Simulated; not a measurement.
**SiH3 (doublet): wB97M-V, B2PLYP, RPA-PBE over vertical spin and charge gaps and displaced geometries, cc-pVTZ**

Aim: run SiH3 (doublet) with these functionals over vertical spin and charge gaps and displaced geometries, and hold them against the top wave-function level at the same points.

Method: cc-pVTZ, all electrons in the functionals, frozen cores in the correlation of double hybrids and RPA; program: unnamed code, Gaussian basis.

The runs, in order: wB97M-V, B2PLYP, RPA-PBE, at charge 0, doublet; charge 0, quartet; charge 1, singlet; charge 1, triplet; displaced geometry v1; displaced geometry v2.

20 further runs of the same task are left out: 2 for a known fault of the program, 10 that didn't finish, 8 set aside as unsound or not needed.

## (1) The geometry

The geometry is a PBE0/def2-TZVP stationary point (not a proven minimum).

4 atoms, charge 0, spin multiplicity 2.

Atoms are counted from 1 here; the program's logs count them from 0.

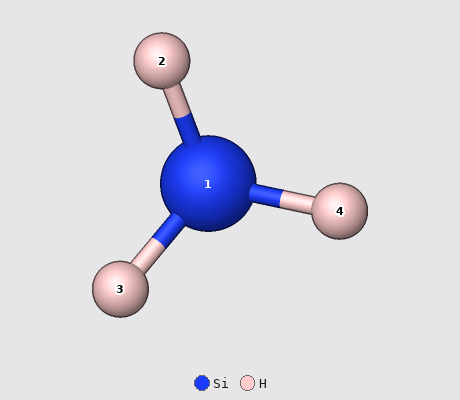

The geometry (silicon blue, hydrogen pink); atoms are numbered from 1 in the order of the file.

No dispersion term is added; wB97M-V holds VV10 nonlocal correlation.

The geometry shown and the zero of energy belong to the point charge 0, doublet. The yardstick, UCCSDT(Q), and other wave-function levels (R restricted, U unrestricted, valence and pair active spaces) come from earlier runs.

## (2) wB97M-V, charge 0, doublet

The input, in.yaml:

```yaml
crystal:
  periodic: [false, false, false]
  atoms:
    - {symbol: Si, position_ang: [0.000090, -0.000062, -0.043737]}
    - {symbol: H, position_ang: [1.415348, 0.014593, 0.409118]}
    - {symbol: H, position_ang: [-0.721058, 1.220018, 0.403029]}
    - {symbol: H, position_ang: [-0.696788, -1.232882, 0.406559]}
basis:
  gaussian: {orbitals: cc-pVTZ}
magnetization: {spin_polarized: true, initial_magnetization: 1}
hamiltonian: {xc: {name: wB97M-V}}
output: {forces: true, orbitals: {seedname: orbitals}}
```

Launch:

```bash
$ dft run in.yaml --threads 1 --pin off --events-out ev --progress --plain --max-ram 2393MiB
```

The log of the run, shortened:

```text
Functional definition: wB97M-V
  name "wB97M-V"
  cite "Mardirossian & Head-Gordon, J. Chem. Phys. 144, 214110 (2016) doi:10.1063/1.4952647"
  cite "Becke, J. Chem. Phys. 107, 8554 (1997) doi:10.1063/1.475007"
  cite "Vydrov & Van Voorhis, J. Chem. Phys. 133, 244103 (2010) doi:10.1063/1.3521275"
  # Of w^i u^j: cxij and so on, Table III.
[...]
  gx(w, u) = 1 - cx + cx01*u + cx10*w
  gss(w, u) = css00 + css04*u^4 + css10*w + css20*w^2 + css43*w^4*u^3
  gos(w, u) = cos00 + cos10*w + (cos20 + cos21*u)*w^2 + (cos60 + cos61*u)*w^6
[...]
      + integral(e_c_pw_mod_opposite_spin*gos(b97_w_opposite, b97_u_opposite)) + vv10(b, c)
464 factors; their error is unknown
115 factors; integrals over basis functions are off by at most 1.2e-5 eV
[...]
mean field -7923.94742861 eV, -291.1996969571 hartree, gradient 4.0e-5 eV, S^2 0.751116; 0 other end points of the search recorded, 0 dependent functions left out
[...]
reference -7923.94746476 eV, -291.1996982855 hartree; 9, 8 occupied and 67, 68 virtual orbitals, 464 factors
Total energy: -7923.94746476 eV, -291.1996982855 hartree
Atom 0 at     0.000090    -0.000062    -0.043737 Å, force    -0.000167     0.000086     0.060722 eV/Å
Atom 1 at     1.415348     0.014593     0.409118 Å, force    -0.109723    -0.001115    -0.020456 eV/Å
Atom 2 at    -0.721058     1.220018     0.403029 Å, force     0.055885    -0.094535    -0.019996 eV/Å
Atom 3 at    -0.696788    -1.232882     0.406559 Å, force     0.054005     0.095565    -0.020270 eV/Å
Dipole moment:     0.000060    -0.000043    -0.030372 e Å
```

Run time: 4.9 s. Hardware: 1 thread of Arm Neoverse V1, shared host.

From the report: ⟨S²⟩ of the determinant 0.751 (pure doublet: 0.75).

## (3) wB97M-V, charge 0, quartet

Changes to in.yaml since step 2:

```diff
@@ -9,4 +9,4 @@
   gaussian: {orbitals: cc-pVTZ}
-magnetization: {spin_polarized: true, initial_magnetization: 1}
+magnetization: {spin_polarized: true, initial_magnetization: 3}
 hamiltonian: {xc: {name: wB97M-V}}
-output: {forces: true, orbitals: {seedname: orbitals}}
+output: {orbitals: {seedname: orbitals}}
```

Same command.

The log of the run, shortened:

```text
Functional definition: wB97M-V
  name "wB97M-V"
  cite "Mardirossian & Head-Gordon, J. Chem. Phys. 144, 214110 (2016) doi:10.1063/1.4952647"
  cite "Becke, J. Chem. Phys. 107, 8554 (1997) doi:10.1063/1.475007"
  cite "Vydrov & Van Voorhis, J. Chem. Phys. 133, 244103 (2010) doi:10.1063/1.3521275"
  # Of w^i u^j: cxij and so on, Table III.
[...]
  gx(w, u) = 1 - cx + cx01*u + cx10*w
  gss(w, u) = css00 + css04*u^4 + css10*w + css20*w^2 + css43*w^4*u^3
  gos(w, u) = cos00 + cos10*w + (cos20 + cos21*u)*w^2 + (cos60 + cos61*u)*w^6
[...]
      + integral(e_c_pw_mod_opposite_spin*gos(b97_w_opposite, b97_u_opposite)) + vv10(b, c)
464 factors; their error is unknown
115 factors; integrals over basis functions are off by at most 1.2e-5 eV
[...]
mean field -7915.26452113 eV, -290.8806059926 hartree, gradient 5.4e-6 eV, S^2 3.751996; 5 other end points of the search recorded, 0 dependent functions left out
reference -7915.26455605 eV, -290.8806072756 hartree; 10, 7 occupied and 66, 69 virtual orbitals, 464 factors
Total energy: -7915.26455605 eV, -290.8806072756 hartree
```

It took 13 s on 1 thread of Arm Neoverse V1, shared host.

From the report: ⟨S²⟩ of the determinant 3.752 (pure quartet: 3.75).

From charge 0, doublet: +200.2 kcal/mol.

## (4) wB97M-V, charge 1, singlet

Changes to in.yaml since step 3:

```diff
@@ -9,4 +9,4 @@
   gaussian: {orbitals: cc-pVTZ}
-magnetization: {spin_polarized: true, initial_magnetization: 3}
+total_charge: 1
 hamiltonian: {xc: {name: wB97M-V}}
-output: {orbitals: {seedname: orbitals}}
+output: {forces: true, orbitals: {seedname: orbitals}}
```

Launched as before.

The log of the run, shortened:

```text
Functional definition: wB97M-V
  name "wB97M-V"
  cite "Mardirossian & Head-Gordon, J. Chem. Phys. 144, 214110 (2016) doi:10.1063/1.4952647"
  cite "Becke, J. Chem. Phys. 107, 8554 (1997) doi:10.1063/1.475007"
  cite "Vydrov & Van Voorhis, J. Chem. Phys. 133, 244103 (2010) doi:10.1063/1.3521275"
  # Of w^i u^j: cxij and so on, Table III.
[...]
  gx(w, u) = 1 - cx + cx01*u + cx10*w
  gss(w, u) = css00 + css04*u^4 + css10*w + css20*w^2 + css43*w^4*u^3
  gos(w, u) = cos00 + cos10*w + (cos20 + cos21*u)*w^2 + (cos60 + cos61*u)*w^6
[...]
      + integral(e_c_pw_mod_opposite_spin*gos(b97_w_opposite, b97_u_opposite)) + vv10(b, c)
464 factors; their error is unknown
115 factors; integrals over basis functions are off by at most 1.2e-5 eV
[...]
mean field -7915.25829498 eV, -290.8803771857 hartree, gradient 1.6e-5 eV, S^2 0.000000; 0 other end points of the search recorded, 0 dependent functions left out
[...]
reference -7915.25833263 eV, -290.8803785695 hartree; 8, 8 occupied and 68, 68 virtual orbitals, 464 factors
Total energy: -7915.25833263 eV, -290.8803785695 hartree
Atom 0 at     0.000090    -0.000062    -0.043737 Å, force    -0.006829     0.004723     3.329008 eV/Å
Atom 1 at     1.415348     0.014593     0.409118 Å, force     0.053685    -0.001066    -1.109562 eV/Å
Atom 2 at    -0.721058     1.220018     0.403029 Å, force    -0.023869     0.042688    -1.109787 eV/Å
Atom 3 at    -0.696788    -1.232882     0.406559 Å, force    -0.022988    -0.046346    -1.109659 eV/Å
Dipole moment:     0.000456    -0.000315    -0.222331 e Å
```

Wall time 3.1 s (1 thread of Arm Neoverse V1, shared host).

From charge 0, doublet: +200.4 kcal/mol.

## (5) wB97M-V, charge 1, triplet

Changes to in.yaml since step 4:

```diff
@@ -10,3 +10,4 @@
 total_charge: 1
+magnetization: {spin_polarized: true, initial_magnetization: 2}
 hamiltonian: {xc: {name: wB97M-V}}
-output: {forces: true, orbitals: {seedname: orbitals}}
+output: {orbitals: {seedname: orbitals}}
```

Launched as before.

The log of the run, shortened:

```text
Functional definition: wB97M-V
  name "wB97M-V"
  cite "Mardirossian & Head-Gordon, J. Chem. Phys. 144, 214110 (2016) doi:10.1063/1.4952647"
  cite "Becke, J. Chem. Phys. 107, 8554 (1997) doi:10.1063/1.475007"
  cite "Vydrov & Van Voorhis, J. Chem. Phys. 133, 244103 (2010) doi:10.1063/1.3521275"
  # Of w^i u^j: cxij and so on, Table III.
[...]
  gx(w, u) = 1 - cx + cx01*u + cx10*w
  gss(w, u) = css00 + css04*u^4 + css10*w + css20*w^2 + css43*w^4*u^3
  gos(w, u) = cos00 + cos10*w + (cos20 + cos21*u)*w^2 + (cos60 + cos61*u)*w^6
[...]
      + integral(e_c_pw_mod_opposite_spin*gos(b97_w_opposite, b97_u_opposite)) + vv10(b, c)
464 factors; their error is unknown
115 factors; integrals over basis functions are off by at most 1.2e-5 eV
[...]
mean field -7911.25576582 eV, -290.7332869521 hartree, gradient 1.5e-6 eV, S^2 2.003985; 3 other end points of the search recorded, 0 dependent functions left out
reference -7911.25580142 eV, -290.7332882603 hartree; 9, 7 occupied and 67, 69 virtual orbitals, 464 factors
Total energy: -7911.25580142 eV, -290.7332882603 hartree
```

Run time: 17 s. Hardware: 1 thread of Arm Neoverse V1, shared host.

From the report: ⟨S²⟩ of the determinant 2.004 (pure triplet: 2.00).

From charge 0, doublet: +292.7 kcal/mol.

## (6) wB97M-V, displaced geometry v1

The input, in.yaml:

```yaml
crystal:
  periodic: [false, false, false]
  atoms:
    - {symbol: Si, position_ang: [0.000393, -0.000301, -0.040857]}
    - {symbol: H, position_ang: [1.414817, -0.001789, 0.400844]}
    - {symbol: H, position_ang: [-0.673625, 1.262946, 0.352142]}
    - {symbol: H, position_ang: [-0.752131, -1.252768, 0.385475]}
basis:
  gaussian: {orbitals: cc-pVTZ}
magnetization: {spin_polarized: true, initial_magnetization: 1}
hamiltonian: {xc: {name: wB97M-V}}
output: {forces: true, orbitals: {seedname: orbitals}}
```

Same command.

The log of the run, shortened:

```text
Functional definition: wB97M-V
  name "wB97M-V"
  cite "Mardirossian & Head-Gordon, J. Chem. Phys. 144, 214110 (2016) doi:10.1063/1.4952647"
  cite "Becke, J. Chem. Phys. 107, 8554 (1997) doi:10.1063/1.475007"
  cite "Vydrov & Van Voorhis, J. Chem. Phys. 133, 244103 (2010) doi:10.1063/1.3521275"
  # Of w^i u^j: cxij and so on, Table III.
[...]
  gx(w, u) = 1 - cx + cx01*u + cx10*w
  gss(w, u) = css00 + css04*u^4 + css10*w + css20*w^2 + css43*w^4*u^3
  gos(w, u) = cos00 + cos10*w + (cos20 + cos21*u)*w^2 + (cos60 + cos61*u)*w^6
[...]
      + integral(e_c_pw_mod_opposite_spin*gos(b97_w_opposite, b97_u_opposite)) + vv10(b, c)
464 factors; their error is unknown
115 factors; integrals over basis functions are off by at most 1.2e-5 eV
[...]
mean field -7923.92564385 eV, -291.1988963816 hartree, gradient 5.9e-5 eV, S^2 0.751171; 0 other end points of the search recorded, 0 dependent functions left out
[...]
reference -7923.92567995 eV, -291.1988977083 hartree; 9, 8 occupied and 67, 68 virtual orbitals, 464 factors
Total energy: -7923.92567995 eV, -291.1988977083 hartree
Atom 0 at     0.000393    -0.000301    -0.040857 Å, force    -0.269607    -0.427630     0.014957 eV/Å
Atom 1 at     1.414817    -0.001789     0.400844 Å, force    -0.073050    -0.059081     0.045945 eV/Å
Atom 2 at    -0.673625     1.262946     0.352142 Å, force    -0.013024    -0.152815     0.043842 eV/Å
Atom 3 at    -0.752131    -1.252768     0.385475 Å, force     0.355681     0.639525    -0.104744 eV/Å
Dipole moment:     0.000258     0.003145    -0.018280 e Å
```

It took 4.9 s on 1 thread of Arm Neoverse V1, shared host.

From the report: ⟨S²⟩ of the determinant 0.751 (pure doublet: 0.75).

From charge 0, doublet: +0.5 kcal/mol.

## (7) wB97M-V, displaced geometry v2

The input, in.yaml:

```yaml
crystal:
  periodic: [false, false, false]
  atoms:
    - {symbol: Si, position_ang: [0.008458, 0.003016, -0.044924]}
    - {symbol: H, position_ang: [1.258842, 0.026045, 0.419525]}
    - {symbol: H, position_ang: [-0.800944, 1.199046, 0.405255]}
    - {symbol: H, position_ang: [-0.693565, -1.309124, 0.426999]}
basis:
  gaussian: {orbitals: cc-pVTZ}
magnetization: {spin_polarized: true, initial_magnetization: 1}
hamiltonian: {xc: {name: wB97M-V}}
output: {orbitals: {seedname: orbitals}}
```

Same command.

The log of the run, shortened:

```text
Functional definition: wB97M-V
  name "wB97M-V"
  cite "Mardirossian & Head-Gordon, J. Chem. Phys. 144, 214110 (2016) doi:10.1063/1.4952647"
  cite "Becke, J. Chem. Phys. 107, 8554 (1997) doi:10.1063/1.475007"
  cite "Vydrov & Van Voorhis, J. Chem. Phys. 133, 244103 (2010) doi:10.1063/1.3521275"
  # Of w^i u^j: cxij and so on, Table III.
[...]
  gx(w, u) = 1 - cx + cx01*u + cx10*w
  gss(w, u) = css00 + css04*u^4 + css10*w + css20*w^2 + css43*w^4*u^3
  gos(w, u) = cos00 + cos10*w + (cos20 + cos21*u)*w^2 + (cos60 + cos61*u)*w^6
[...]
      + integral(e_c_pw_mod_opposite_spin*gos(b97_w_opposite, b97_u_opposite)) + vv10(b, c)
464 factors; their error is unknown
115 factors; integrals over basis functions are off by at most 1.4e-5 eV
[...]
mean field -7923.64228074 eV, -291.1884829794 hartree, gradient 2.4e-5 eV, S^2 0.751105; 0 other end points of the search recorded, 0 dependent functions left out
reference -7923.64231688 eV, -291.1884843076 hartree; 9, 8 occupied and 67, 68 virtual orbitals, 464 factors
Total energy: -7923.64231688 eV, -291.1884843076 hartree
```

Run time: 4.9 s. Hardware: 1 thread of Arm Neoverse V1, shared host.

From the report: ⟨S²⟩ of the determinant 0.751 (pure doublet: 0.75).

From charge 0, doublet: +7.0 kcal/mol.

## (8) B2PLYP, charge 0, doublet

The input, in.yaml:

```yaml
crystal:
  periodic: [false, false, false]
  atoms:
    - {symbol: Si, position_ang: [0.000090, -0.000062, -0.043737]}
    - {symbol: H, position_ang: [1.415348, 0.014593, 0.409118]}
    - {symbol: H, position_ang: [-0.721058, 1.220018, 0.403029]}
    - {symbol: H, position_ang: [-0.696788, -1.232882, 0.406559]}
basis:
  gaussian: {orbitals: cc-pVTZ}
magnetization: {spin_polarized: true, initial_magnetization: 1}
hamiltonian: {xc: {name: B2PLYP}}
correlation: {electrons: outside_noble_gas}
```

The command is unchanged.

The log of the run, shortened:

```text
Functional definition: B2PLYP
  name "B2PLYP"
  cite "Grimme, J. Chem. Phys. 124, 034108 (2006) doi:10.1063/1.2148954"
  cite "Becke, Phys. Rev. A 38, 3098 (1988) doi:10.1103/PhysRevA.38.3098"
  cite "Lee, Yang & Parr, Phys. Rev. B 37, 785 (1988) doi:10.1103/PhysRevB.37.785"
[...]
429 factors; integrals over basis functions are off by at most 8.2e-4 eV
[...]
mean field -7920.50562750 eV, -291.0732130990 hartree, gradient 9.1e-6 eV, S^2 0.752832; 0 other end points of the search recorded, 0 dependent functions left out
5 core orbitals not correlated: weight in the atoms' cores, before any rotation towards them, 1.000 or more for the frozen orbitals, at most 0.000 for the correlated occupied ones
reference -7920.50575237 eV, -291.0732176879 hartree; 4, 3 occupied and 67, 68 virtual orbitals, 429 factors
second order -3.93213328 eV of doubles, -0.00000000 eV of singles
Total energy: -7921.56742835 eV, -291.1122335607 hartree
```

Wall time 1.6 s (1 thread of Arm Neoverse V1, shared host).

From the report: ⟨S²⟩ of the determinant 0.753 (pure doublet: 0.75).

## (9) B2PLYP, charge 0, quartet

Changes to in.yaml since step 8:

```diff
@@ -9,3 +9,3 @@
   gaussian: {orbitals: cc-pVTZ}
-magnetization: {spin_polarized: true, initial_magnetization: 1}
+magnetization: {spin_polarized: true, initial_magnetization: 3}
 hamiltonian: {xc: {name: B2PLYP}}
```

Same command.

The log of the run, shortened:

```text
Functional definition: B2PLYP
  name "B2PLYP"
  cite "Grimme, J. Chem. Phys. 124, 034108 (2006) doi:10.1063/1.2148954"
  cite "Becke, Phys. Rev. A 38, 3098 (1988) doi:10.1103/PhysRevA.38.3098"
  cite "Lee, Yang & Parr, Phys. Rev. B 37, 785 (1988) doi:10.1103/PhysRevB.37.785"
[...]
429 factors; integrals over basis functions are off by at most 8.2e-4 eV
[...]
a density is far from that of the atoms, so the factors are made again for it
445 factors; integrals over basis functions are off by at most 7.9e-4 eV
[...]
mean field -7911.88146645 eV, -290.7562810260 hartree, gradient 2.2e-6 eV, S^2 3.755663; 8 other end points of the search recorded, 0 dependent functions left out
5 core orbitals not correlated: weight in the atoms' cores, before any rotation towards them, 1.000 or more for the frozen orbitals, at most 0.000 for the correlated occupied ones
reference -7911.88159415 eV, -290.7562857192 hartree; 5, 2 occupied and 66, 69 virtual orbitals, 445 factors
second order -3.80099862 eV of doubles, -0.00000000 eV of singles
Total energy: -7912.90786378 eV, -290.7940004324 hartree
```

Wall time 18 s (1 thread of Arm Neoverse V1, shared host).

From the report: ⟨S²⟩ of the determinant 3.756 (pure quartet: 3.75).

From charge 0, doublet: +199.7 kcal/mol.

## (10) B2PLYP, charge 1, singlet

Changes to in.yaml since step 9:

```diff
@@ -9,3 +9,3 @@
   gaussian: {orbitals: cc-pVTZ}
-magnetization: {spin_polarized: true, initial_magnetization: 3}
+total_charge: 1
 hamiltonian: {xc: {name: B2PLYP}}
```

Launched as before.

The log of the run, shortened:

```text
Functional definition: B2PLYP
  name "B2PLYP"
  cite "Grimme, J. Chem. Phys. 124, 034108 (2006) doi:10.1063/1.2148954"
  cite "Becke, Phys. Rev. A 38, 3098 (1988) doi:10.1103/PhysRevA.38.3098"
  cite "Lee, Yang & Parr, Phys. Rev. B 37, 785 (1988) doi:10.1103/PhysRevB.37.785"
[...]
429 factors; integrals over basis functions are off by at most 8.2e-4 eV
[...]
mean field -7911.82349669 eV, -290.7541506769 hartree, gradient 1.5e-6 eV, S^2 0.000000; 0 other end points of the search recorded, 0 dependent functions left out
5 core orbitals not correlated: weight in the atoms' cores, before any rotation towards them, 1.000 or more for the frozen orbitals, at most 0.000 for the correlated occupied ones
reference -7911.82362053 eV, -290.7541552277 hartree; 3, 3 occupied and 68, 68 virtual orbitals, 429 factors
second order -3.55113013 eV of doubles, -0.00000000 eV of singles
Total energy: -7912.78242566 eV, -290.7893906665 hartree
```

It took 0.99 s on 1 thread of Arm Neoverse V1, shared host.

From charge 0, doublet: +202.6 kcal/mol.

## (11) B2PLYP, charge 1, triplet

Changes to in.yaml since step 10:

```diff
@@ -10,2 +10,3 @@
 total_charge: 1
+magnetization: {spin_polarized: true, initial_magnetization: 2}
 hamiltonian: {xc: {name: B2PLYP}}
```

The command is unchanged.

The log of the run, shortened:

```text
Functional definition: B2PLYP
  name "B2PLYP"
  cite "Grimme, J. Chem. Phys. 124, 034108 (2006) doi:10.1063/1.2148954"
  cite "Becke, Phys. Rev. A 38, 3098 (1988) doi:10.1103/PhysRevA.38.3098"
  cite "Lee, Yang & Parr, Phys. Rev. B 37, 785 (1988) doi:10.1103/PhysRevB.37.785"
[...]
429 factors; integrals over basis functions are off by at most 8.2e-4 eV
[...]
mean field -7908.07332581 eV, -290.6163344389 hartree, gradient 3.6e-6 eV, S^2 2.022526; 2 other end points of the search recorded, 0 dependent functions left out
5 core orbitals not correlated: weight in the atoms' cores, before any rotation towards them, 1.000 or more for the frozen orbitals, at most 0.000 for the correlated occupied ones
reference -7908.07344706 eV, -290.6163388946 hartree; 4, 2 occupied and 67, 69 virtual orbitals, 429 factors
second order -3.16750259 eV of doubles, -0.00000000 eV of singles
Total energy: -7908.92867275 eV, -290.6477678593 hartree
```

Wall time 3.9 s (1 thread of Arm Neoverse V1, shared host).

From the report: ⟨S²⟩ of the determinant 2.023 (pure triplet: 2.00).

From charge 0, doublet: +291.5 kcal/mol.

## (12) B2PLYP, displaced geometry v1

The input, in.yaml:

```yaml
crystal:
  periodic: [false, false, false]
  atoms:
    - {symbol: Si, position_ang: [0.000393, -0.000301, -0.040857]}
    - {symbol: H, position_ang: [1.414817, -0.001789, 0.400844]}
    - {symbol: H, position_ang: [-0.673625, 1.262946, 0.352142]}
    - {symbol: H, position_ang: [-0.752131, -1.252768, 0.385475]}
basis:
  gaussian: {orbitals: cc-pVTZ}
magnetization: {spin_polarized: true, initial_magnetization: 1}
hamiltonian: {xc: {name: B2PLYP}}
correlation: {electrons: outside_noble_gas}
```

Same command.

The log of the run, shortened:

```text
Functional definition: B2PLYP
  name "B2PLYP"
  cite "Grimme, J. Chem. Phys. 124, 034108 (2006) doi:10.1063/1.2148954"
  cite "Becke, Phys. Rev. A 38, 3098 (1988) doi:10.1103/PhysRevA.38.3098"
  cite "Lee, Yang & Parr, Phys. Rev. B 37, 785 (1988) doi:10.1103/PhysRevB.37.785"
[...]
429 factors; integrals over basis functions are off by at most 8.4e-4 eV
[...]
mean field -7920.48192622 eV, -291.0723420932 hartree, gradient 3.0e-6 eV, S^2 0.753005; 0 other end points of the search recorded, 0 dependent functions left out
5 core orbitals not correlated: weight in the atoms' cores, before any rotation towards them, 1.000 or more for the frozen orbitals, at most 0.000 for the correlated occupied ones
reference -7920.48205089 eV, -291.0723466748 hartree; 4, 3 occupied and 67, 68 virtual orbitals, 429 factors
second order -3.94022317 eV of doubles, -0.00000000 eV of singles
Total energy: -7921.54591115 eV, -291.1114428180 hartree
```

It took 1.8 s on 1 thread of Arm Neoverse V1, shared host.

From the report: ⟨S²⟩ of the determinant 0.753 (pure doublet: 0.75).

From charge 0, doublet: +0.5 kcal/mol.

## (13) B2PLYP, displaced geometry v2

The input, in.yaml:

```yaml
crystal:
  periodic: [false, false, false]
  atoms:
    - {symbol: Si, position_ang: [0.008458, 0.003016, -0.044924]}
    - {symbol: H, position_ang: [1.258842, 0.026045, 0.419525]}
    - {symbol: H, position_ang: [-0.800944, 1.199046, 0.405255]}
    - {symbol: H, position_ang: [-0.693565, -1.309124, 0.426999]}
basis:
  gaussian: {orbitals: cc-pVTZ}
magnetization: {spin_polarized: true, initial_magnetization: 1}
hamiltonian: {xc: {name: B2PLYP}}
correlation: {electrons: outside_noble_gas}
```

Launched as before.

The log of the run, shortened:

```text
Functional definition: B2PLYP
  name "B2PLYP"
  cite "Grimme, J. Chem. Phys. 124, 034108 (2006) doi:10.1063/1.2148954"
  cite "Becke, Phys. Rev. A 38, 3098 (1988) doi:10.1103/PhysRevA.38.3098"
  cite "Lee, Yang & Parr, Phys. Rev. B 37, 785 (1988) doi:10.1103/PhysRevB.37.785"
[...]
427 factors; integrals over basis functions are off by at most 1.1e-3 eV
[...]
mean field -7920.19804816 eV, -291.0619097669 hartree, gradient 4.3e-6 eV, S^2 0.752752; 0 other end points of the search recorded, 0 dependent functions left out
5 core orbitals not correlated: weight in the atoms' cores, before any rotation towards them, 1.000 or more for the frozen orbitals, at most 0.000 for the correlated occupied ones
reference -7920.19817215 eV, -291.0619143235 hartree; 4, 3 occupied and 67, 68 virtual orbitals, 427 factors
second order -3.93359879 eV of doubles, -0.00000000 eV of singles
Total energy: -7921.26024382 eV, -291.1009447375 hartree
```

Run time: 1.7 s. Hardware: 1 thread of Arm Neoverse V1, shared host.

From the report: ⟨S²⟩ of the determinant 0.753 (pure doublet: 0.75).

From charge 0, doublet: +7.1 kcal/mol.

(Continued in part 2 of 2.)
